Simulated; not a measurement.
# Neighbours in BN, shell by shell

BN (space group Fmm2, No. 42), with a = 2.491 Å, b = 5.984 Å and c = 4.329 Å. The picture shows the structure after relaxing cell and atoms with LDA.

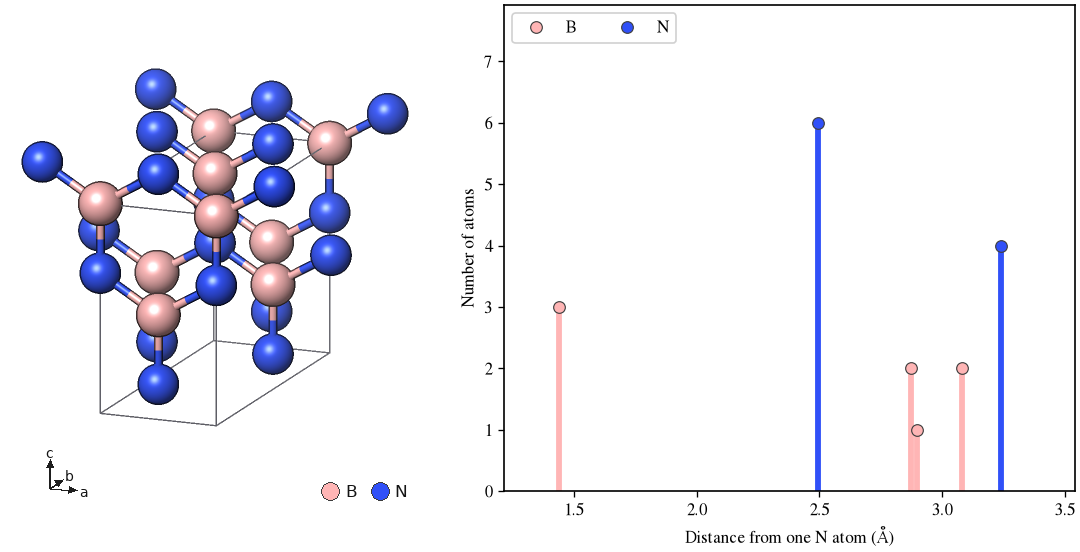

Counting outward from one N, the atoms come in shells: 3 B at 1.44 Å, 6 N at 2.50 Å, 2 B at 2.87 Å and 1 B at 2.90 Å. These are the distances at which a pair distribution function of the crystal peaks. The nearest other N atoms lie 2.50 Å away, 1.73 times as far as the first shell.

| distance (Å) | element | atoms |
| --- | --- | --- |
| 1.441 | B | 3 |
| 2.495 | N | 6 |
| 2.873 | B | 2 |
| 2.898 | B | 1 |
| 3.081 | B | 2 |
| 3.241 | N | 4 |

BN normally takes another structure (P6₃/mmc).

Run time: 45 s on 4 threads of Arm Neoverse V1, shared host (cell relaxation, LDA, BN, 2 atoms, k-mesh 16×16×16, cutoff 420 eV).
